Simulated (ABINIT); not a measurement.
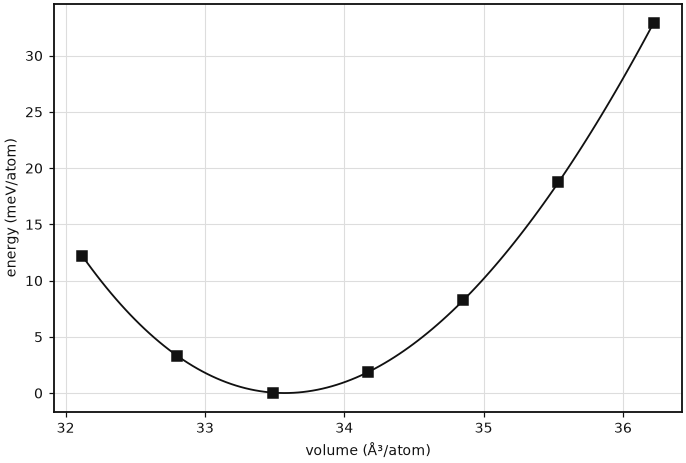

The figure shows the energy against volume for LaSb, space group Fm-3m (No. 225).

Starting cell:
```
La Sb
1.0
     0.00000    3.24500    3.24500
     3.24500    0.00000    3.24500
     3.24500    3.24500    0.00000
La Sb
1 1
Direct
  0.00000 0.00000 0.00000
  0.50000 0.50000 0.50000
```

Method: plane-wave DFT, no spin polarisation; energies at scaled volumes of the given cell, shape and fractions fixed, counted from the fit's minimum, third-order Birch-Murnaghan fit (ABINIT 10.8.3). Level: PBEsol.

k mesh 7×7×7; occupations Fermi–Dirac; smearing width 0.05 eV; potentials PseudoDojo NC SR PBEsol v0.4.1 standard; wave cutoff 1497 eV.

This calculation gives: equilibrium volume 33.57 Å³/atom and bulk modulus 57.6 GPa.

Now Sb is replaced by P on all its sites, which gives LaP in the same structure. The second calculation uses k mesh 8×8×8. What happens?

The equilibrium volume falls from 33.57 to 26.68 Å³/atom (−21 %) and the bulk modulus rises from 57.6 to 76.9 GPa (+34 %).

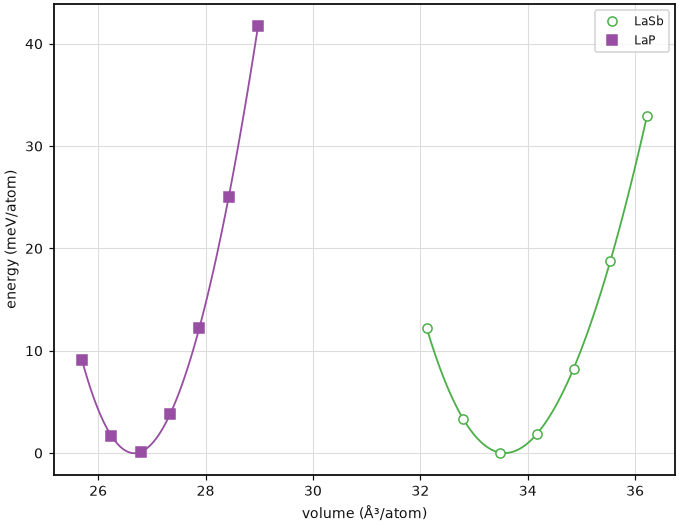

The two results together.

For both, limits of the calculation: pressures at fixed basis lie under the slope of the energies.

V0 and the bulk modulus come from third-order Birch–Murnaghan fits.

Run times: of two timed runs behind this (PBEsol equation of state; inputs of 2 atoms), the shorter took 9.9 min of wall time and the longer 11 min, on 4 MPI ranks of AMD EPYC 9R45 (Zen 5) or Intel Xeon Platinum 8488C (Sapphire Rapids). Launch command: `mpirun --bind-to none -np 4 abinit run.abi > log 2>&1`. The hosts were shared, so the times are rough.
